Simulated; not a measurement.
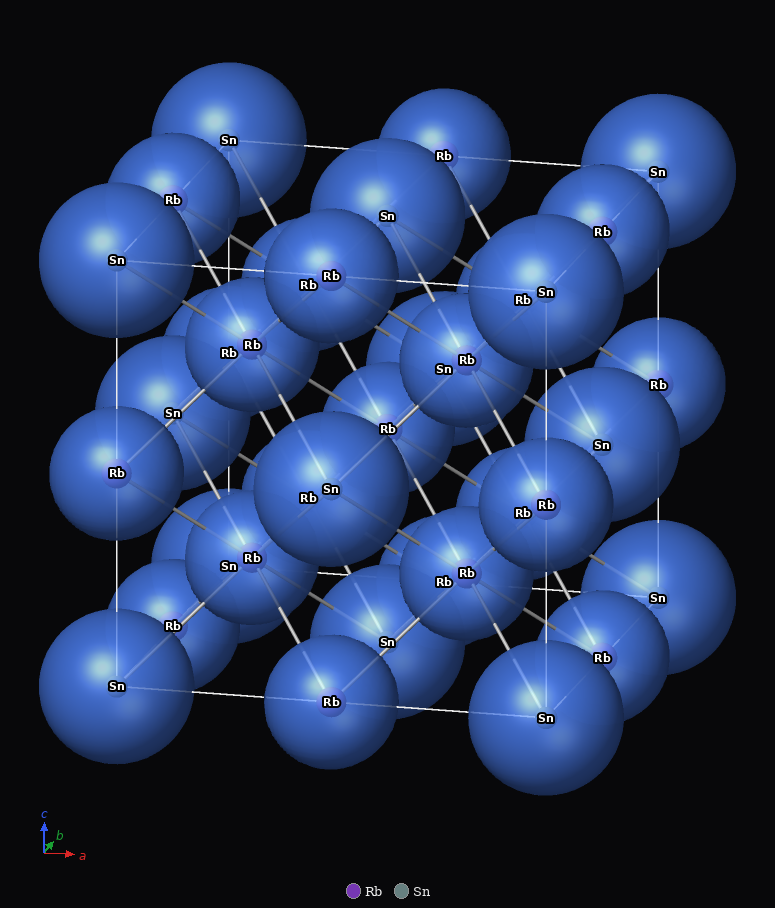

Figure. Rb₃Sn. Isosurface of the valence charge density (pseudo) at 0.1 e/Å³ (blue), seen slightly off an axis. Sticks mark near contacts.

Space group Fm-3m; a structure from a database of computed crystals, not necessarily the ambient phase; spin-polarised.

Method: DFT PBE, scalar-relativistic, plane waves, PAW.

### How is the density connected at this value?

At this value the density breaks into separate islands; it holds about 85 % of the electrons treated as valence (semicore included). It bridges none of the near contacts. It is pinched off along the shortest Rb–Rb (4.03 Å) and Rb–Sn (4.03 Å) contacts. On the grid the lowest density along these lines, outside the cores, is 0.02 e/Å³ (Rb–Rb, 4.03 Å) and 0.05 e/Å³ (Rb–Sn, 4.03 Å).

### Metal or insulator at this level of theory?

It is metallic or semimetallic at this level of theory: no gap opens.

The PBE single point behind this (4 atoms in its input) needed 26 s on one thread of Arm Neoverse V1, with a peak memory of 0.55 GiB. The host was shared with other jobs. The program was a development build.
